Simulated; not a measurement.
# Magnetic order in a calculation of TlFeCuSe₂

TlFeCuSe₂, tetragonal, space group I4̄m2 (No. 119). Collinear spins, PBEsol. Arrows show the moments; their direction in space is only a way to draw them. Other atoms are drawn small. Thin lines mark a cell that repeats in the calculation.

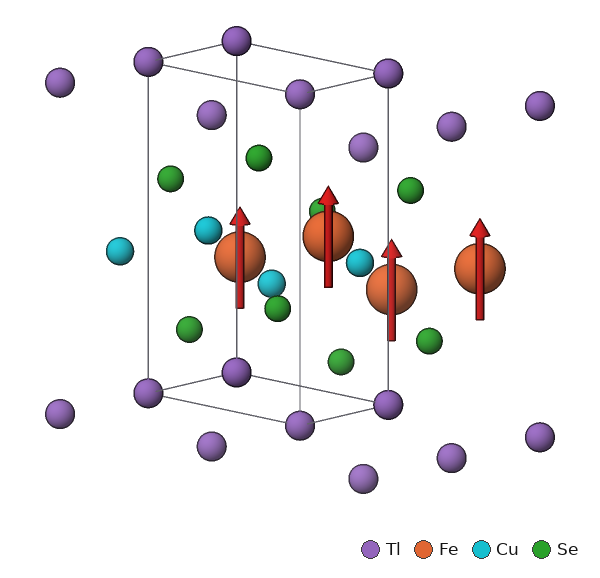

The Fe atoms carry 2.73 μB each, as the program attributes them to the atoms. Weaker moments, up to 0.14 μB on Cu, have no arrow. The cell that ran holds one such atom, so the moments of all Fe atoms are parallel by construction. One run doesn't tell whether another order has a lower energy.

Cost of the run (SCF, PBEsol, spin-polarised, TlFeCuSe2, 5 atoms, k-mesh 8×8×8, cutoff 420 eV): 28 s of wall time on 4 threads of Arm Neoverse V2, shared host.
